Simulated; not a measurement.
# Energy along a hop: V_S in Ga₂S₃

An S vacancy in Ga₂S₃ (Cc), in a supercell of 80 atoms with charge +2. A path for an S atom between two relaxed sites was found by the nudged elastic band method with five images, the highest of which climbs to the saddle (PBEsol). Points are images; the line only guides the eye.

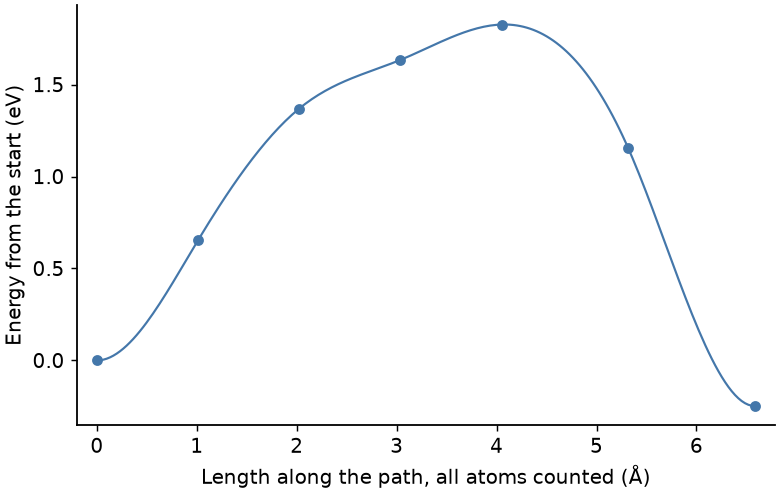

The barrier is 1.83 eV forwards and 2.07 eV back; the end lies 0.25 eV below the start. At the highest image the moving S atom is 2.08 Å from its nearest neighbour, an S atom, against 2.32 Å from a Ga atom at the start. With an assumed attempt frequency of 10¹³ per second, that means practically no hops at 500 K. No image-charge correction is applied; it largely cancels along a path at fixed charge.

Unless a measurement is named, the values are calculated.

The run (nudged elastic band, PBEsol, Ga32S47, 79 atoms, charge +2, k-mesh 1×1×1, cutoff 420 eV) took 2 min on 1 × NVIDIA GB200 (shared by up to 2 runs) with 32 threads of Arm Neoverse V2, shared host.
